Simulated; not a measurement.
# C₅H₆: single points with varied inputs, part 2 of 2

Gaussian basis; the settings change from run to run. The steps go on from the part before.

**9. rPW86-PBE/def2-mTZVPP**

Options: density fitting with def2-universal-jkfit.

in.yaml reads:

```yaml
crystal:
  periodic: [false, false, false]
  atoms:
    - {symbol: C, position_ang: [-1.345142, 1.765561, 1.023631]}
    - {symbol: C, position_ang: [-0.786676, 0.835975, 0.502892]}
    - {symbol: C, position_ang: [-0.073024, -0.237896, -0.105510]}
    - {symbol: C, position_ang: [-0.718423, -1.309462, -0.570927]}
    - {symbol: C, position_ang: [1.416466, -0.080246, -0.182851]}
    - {symbol: H, position_ang: [-1.852865, 2.580675, 1.482134]}
    - {symbol: H, position_ang: [-0.174863, -2.125254, -1.033150]}
    - {symbol: H, position_ang: [-1.795314, -1.393767, -0.500637]}
    - {symbol: H, position_ang: [1.842565, 0.040206, 0.816456]}
    - {symbol: H, position_ang: [1.678716, 0.815046, -0.752410]}
    - {symbol: H, position_ang: [1.874060, -0.947840, -0.659128]}
basis:
  gaussian: {orbitals: def2-mTZVPP, fitting: {mean_field: def2-universal-jkfit}}
hamiltonian: {xc: {name: rPW86-PBE}}
output: {forces: true}
```

Started as:

```
$ dft run in.yaml --threads 2 --pin off --events-out ev --progress --plain --max-ram 4352MiB
```

What it wrote, shortened:

```text
Functional definition: rPW86-PBE
  name "rPW86-PBE"
  cite "Murray, Lee & Langreth, J. Chem. Theory Comput. 5, 2754 (2009) doi:10.1021/ct900365q"
  cite "Perdew, Burke & Ernzerhof, Phys. Rev. Lett. 77, 3865 (1996) doi:10.1103/PhysRevLett.77.3865"
  parent pbe
[...]
483 factors; integrals over basis functions are off by at most 2.1e-1 eV
[...]
mean field -5294.53567431 eV, -194.5705972657 hartree, gradient 4.3e-5 eV, S^2 0.000000; 0 other end points of the search recorded, 0 dependent functions left out
[...]
reference -5294.53577511 eV, -194.5706009701 hartree; 18, 18 occupied and 107, 107 virtual orbitals, 483 factors
Total energy: -5294.53577511 eV, -194.5706009701 hartree
Atom 0 at    -1.345142     1.765561     1.023631 Å, force    -0.461167     0.783328     0.437665 eV/Å
Atom 1 at    -0.786676     0.835975     0.502892 Å, force     0.404751    -0.668013    -0.374587 eV/Å
Atom 2 at    -0.073024    -0.237896    -0.105510 Å, force    -0.020870     0.426692     0.214799 eV/Å
Atom 3 at    -0.718423    -1.309462    -0.570927 Å, force    -0.250193    -0.466739    -0.205843 eV/Å
Atom 4 at     1.416466    -0.080246    -0.182851 Å, force     0.216015     0.021003    -0.012277 eV/Å
Atom 5 at    -1.852865     2.580675     1.482134 Å, force    -0.049172     0.073249     0.041479 eV/Å
Atom 6 at    -0.174863    -2.125254    -1.033150 Å, force     0.049388    -0.143167    -0.076315 eV/Å
Atom 7 at    -1.795314    -1.393767    -0.500637 Å, force    -0.164259    -0.050448    -0.007746 eV/Å
Atom 8 at     1.842565     0.040206     0.816456 Å, force     0.098517     0.016953     0.150263 eV/Å
Atom 9 at     1.678716     0.815046    -0.752410 Å, force     0.074202     0.136956    -0.091997 eV/Å
Atom 10 at     1.874060    -0.947840    -0.659128 Å, force     0.102787    -0.129813    -0.075442 eV/Å
Dipole moment:     0.110329    -0.032897    -0.027942 e Å
```

Wall time 4.2 s (2 threads of Intel Xeon Platinum 8259CL at 2.50GHz, shared host).

Largest force 1.009 eV/Å, dipole 0.57 D.

**10. wB97X/def2-TZVPP**

Set apart from the defaults: the search for lower states set to full.

Edit in.yaml of step 9 so:

```diff
@@ -15,4 +15,5 @@
 basis:
-  gaussian: {orbitals: def2-mTZVPP, fitting: {mean_field: def2-universal-jkfit}}
-hamiltonian: {xc: {name: rPW86-PBE}}
+  gaussian: {orbitals: def2-TZVPP}
+hamiltonian: {xc: {name: wB97X}}
+scf: {lower_state_search: full}
 output: {forces: true}
```

The command is unchanged.

What it wrote, shortened:

```text
Functional definition: wB97X
  name "wB97X"
  cite "Chai & Head-Gordon, J. Chem. Phys. 128, 084106 (2008) doi:10.1063/1.2834918"
  cite "Becke, J. Chem. Phys. 107, 8554 (1997) doi:10.1063/1.475007"
[...]
  # The coefficients of nought are those of the uniform gas.
[...]
      + exact_x_lr(omega)
[...]
      + integral(e_c_pw_opposite_spin*poly(b97_u_opposite, 1, cos1, cos2, cos3, cos4))
1254 factors; their error is unknown
321 factors; integrals over basis functions are off by at most 9.5e-6 eV
[...]
mean field -5280.82320345 eV, -194.0666732563 hartree, gradient 5.3e-5 eV, S^2 0.000000; 0 other end points of the search recorded, 0 dependent functions left out
[...]
reference -5280.82316982 eV, -194.0666720204 hartree; 18, 18 occupied and 221, 221 virtual orbitals, 1254 factors
Total energy: -5280.82316982 eV, -194.0666720204 hartree
[...]
Atom 1 at    -0.786676     0.835975     0.502892 Å, force    -0.426772     0.699948     0.392741 eV/Å
Atom 2 at    -0.073024    -0.237896    -0.105510 Å, force    -0.007641    -0.547770    -0.271183 eV/Å
Atom 3 at    -0.718423    -1.309462    -0.570927 Å, force     0.089319     0.164566     0.072593 eV/Å
Atom 4 at     1.416466    -0.080246    -0.182851 Å, force     0.180989     0.036838    -0.001030 eV/Å
Atom 5 at    -1.852865     2.580675     1.482134 Å, force     0.003042    -0.002038    -0.001425 eV/Å
Atom 6 at    -0.174863    -2.125254    -1.033150 Å, force    -0.016858     0.030943     0.017139 eV/Å
Atom 7 at    -1.795314    -1.393767    -0.500637 Å, force     0.033820     0.007825     0.000627 eV/Å
Atom 8 at     1.842565     0.040206     0.816456 Å, force    -0.027844    -0.014948    -0.054322 eV/Å
Atom 9 at     1.678716     0.815046    -0.752410 Å, force    -0.018514    -0.054045     0.025559 eV/Å
Atom 10 at     1.874060    -0.947840    -0.659128 Å, force    -0.012285     0.044082     0.022456 eV/Å
Dipole moment:     0.098471    -0.039435    -0.029947 e Å
```

Run time: 15 s. Hardware: 2 threads of Intel Xeon Platinum 8259CL at 2.50GHz, shared host; peak memory 0.72 GiB.

Largest force 0.909 eV/Å, dipole 0.53 D.

**11. The runs in one table**

```
                level  charge  multiplicity              geometry  functions  energy (eV)   time
   SPW92/ANO-RCC-VTZP       1             2                shaken        234    -5224.981   12 s
  rPW86-PBE/6-31++G**       0             1                shaken        131    -5294.766  7.5 s
         BLYP/cc-pVTZ       0             1  shaken, point charge        234    -5280.962  4.5 s
        wB97/def2-SVP       0             1                shaken        100    -5272.918   23 s
   revPBE/aug-cc-pVDZ       0             1               relaxed        169    -5279.501   17 s
     BLYP/def2-mTZVPP       0             1                shaken        125    -5279.562  1.7 s
      RPBE/def2-mTZVP       0             3                shaken        113    -5272.771    8 s
rPW86-PBE/def2-mTZVPP       0             1               relaxed        125    -5294.536  4.2 s
     wB97X/def2-TZVPP       0             1               relaxed        239    -5280.823   15 s
```

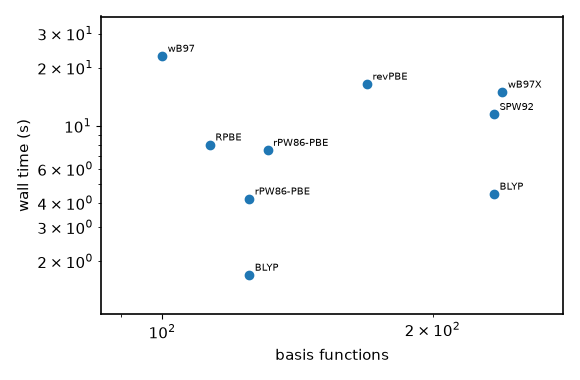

Wall time against the number of basis functions (shared host).

**12. What came out**

What follows sums up all 2 parts.

| quantity | value |
| --- | --- |
| runs | 9 |
| quickest | BLYP/def2-mTZVPP, 1.7 s |
| slowest | wB97/def2-SVP, 23 s |
| spread of total energies, same state and geometry | 15.0 eV |
| dipole, same state and geometry | 0.53 to 0.57 D |

wB97/def2-SVP took 14 times as long as BLYP/def2-mTZVPP. The jobs differ in tasks and options as well as level. Total energies at one charge and spin differ by 15 eV between levels, so only differences within one level mean anything. At the PBE0-D4/def2-TZVP geometry and in the same state, runs without warnings or point charges leave forces up to 2.21 eV/Å (revPBE/aug-cc-pVDZ), against 4.3 eV/Å where the atoms were moved. At that geometry and state the dipole changes by 7 % between the lowest and highest value.
